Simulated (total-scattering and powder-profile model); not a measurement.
# Reading crystallite size from peak widths: Al₉Co₂

Al₉Co₂ in the monoclinic space group P2₁/c, a = 6.141 Å, b = 6.229 Å, c = 8.456 Å and β = 95.2° (computed by DFT). The lines were simulated for Co Kα₁ and Kα₂ radiation with everything equal but the crystallites: large ones, ones of 30 nm and 12 nm, and ones with a microstrain of 0.4 %. The left panel shows the shape that the simulation gives one line, without its neighbours; the right one shows the widths of all lines. All widths are those of the Kα₁ line alone; the Kα₂ line beside it widens the peak that is measured.

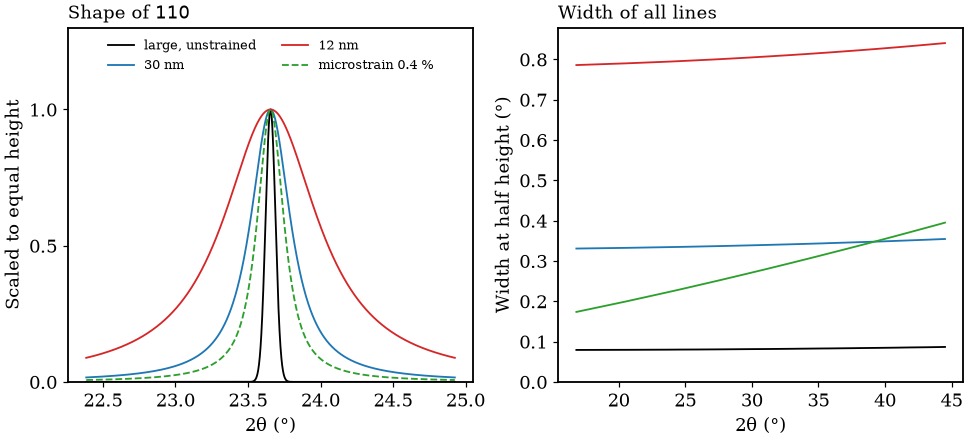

(110) at 23.7° is 0.080° wide for large, unstrained crystallites, which is the instrument's share, and 0.794° for crystallites of 12 nm. Scherrer's formula D = 0.9λ/(β cos θ), with the difference of 0.714° as β, gives 13.2 nm against the 12 nm put in; the two widths don't simply add, since the instrument's part is Gaussian and that of the size Lorentzian. Microstrain, a spread of the lattice constants, broadens lines by 4ε tan θ and so acts most at high angles (0.173° to 0.395° wide over this range at 0.4 %), while the size broadens them by 1/cos θ, nearly evenly at low angles. That difference tells the two apart. The structure is taken as given: this run doesn't tell whether it is the form that the compound takes at room conditions.
